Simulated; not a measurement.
# Vibrational spectrum of crystalline YSb

YSb (space group Fm3̄m, No. 225), with a = 6.117 Å. The plot shows phonons computed with PBEsol by density-functional perturbation theory on 3 × 3 × 3 wavevectors, at the computed lattice constants. The density of states beside it is slightly smoothed.

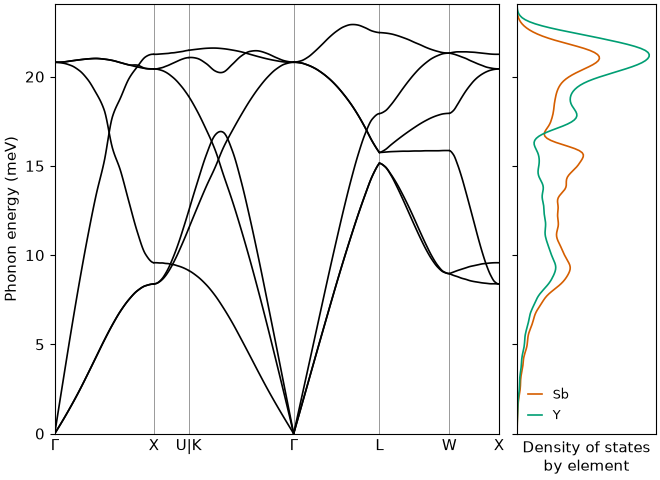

With two atoms in the primitive cell there are six branches, three of them acoustic. The slopes of the acoustic branches next to Γ give speeds of sound towards X of 1.3 km/s for the two transverse waves and 5.2 km/s for the longitudinal one. Along Γ–X, for example, the two lowest branches coincide: they are the transverse acoustic pair, which reaches 8.4 meV at X. The zero-point energy comes to 23.4 meV per atom.

The run (DFPT phonons, PBEsol, YSb, 2 atoms, k-mesh 12×12×12, cutoff 420 eV, q-mesh 3×3×3) took 3.6 min on 2 threads of Intel Xeon Platinum 8488C (Sapphire Rapids), shared host.
